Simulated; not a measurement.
# A sum rule for CdSe

Cadmoselite (CdSe), hexagonal, space group P6₃mc (No. 186), a = 4.300 Å and c = 7.020 Å. The response was computed with PBEsol and spin–orbit coupling, from independent transitions between the bands, on a mesh of 9 × 9 × 5 k-points with the bands interpolated in between, with Gaussian lines of 0.17 eV full width. The field points across the optic axis.

All transitions between bands add to the electrons' share of the dielectric constant, ε∞, each weighted by the inverse of its energy.

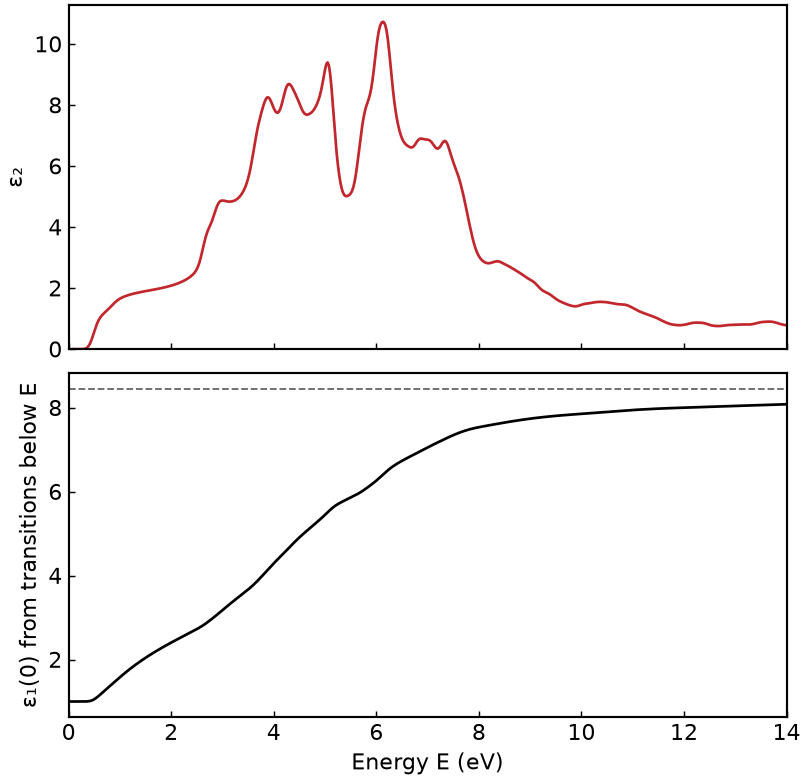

The lower curve adds up the transitions by ε₁(0) = 1 + (2/π) ∫ ε₂(E)/E dE, from zero to the energy on the axis. The dashed line marks where the run's own curve of ε₁ starts, 8.45. Half of what exceeds 1 is reached at 4.3 eV; transitions above 8 eV add 0.91. The integral ends at 8.08, so a small part comes from transitions beyond the plot. Weighted with E instead of 1/E, the same integral counts electrons: up to 14 eV it comes to 7.5 electrons for each CdSe.

Without local fields ε∞ as a rule comes out larger than with them. Excitons are missing, so measured absorption is stronger near its onset. Since PBEsol tends to underestimate gaps, a measured ε∞ is probably lower.

Run time: 19 min on 4 threads of Arm Neoverse V1, shared host (SCF, optical response and bands, PBEsol, spin-orbit, CdSe, 4 atoms, k-mesh 6×6×3, cutoff 420 eV, dense mesh 9×9×5).
